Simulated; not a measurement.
# How much light does one layer of CdF₂ absorb?

A sheet of CdF₂, a = 3.552 Å in the plane. Its cell was built from a single layer of CdCl₂, with all Cl replaced by F. The response was computed with r²SCAN, from independent transitions between the bands, on a mesh of 15 × 15 × 1 k-points, with Gaussian lines of 0.25 eV full width. The curve is for a free sheet in a vacuum, with light falling on it at a right angle.

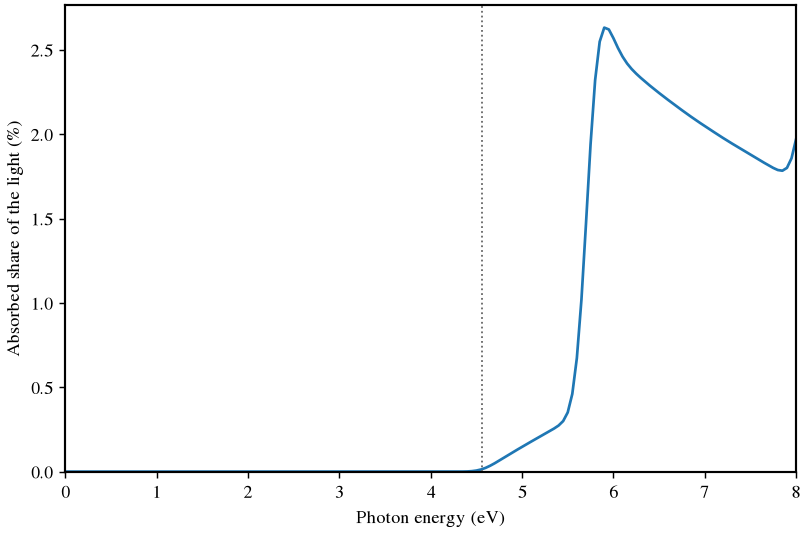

The dotted line marks the smallest vertical gap on the mesh, 4.56 eV. In the range drawn absorption is strongest at 5.9 eV, where the sheet takes up 2.6 % of the light.

The attraction between electron and hole, which binds excitons especially strongly in sheets, is left out. Local fields are left out too. r²SCAN as a rule gives too small a gap, which the missing attraction, strong in sheets, offsets in part. Whether the sheet is stable in this form isn't tested.

Cost of the run (SCF and optical response, r2SCAN, CdF2, 3 atoms, k-mesh 9×9×1, cutoff 500 eV, dense mesh 15×15×1): 37 s of wall time on 4 threads of AMD EPYC 9R45 (Zen 5), shared host.
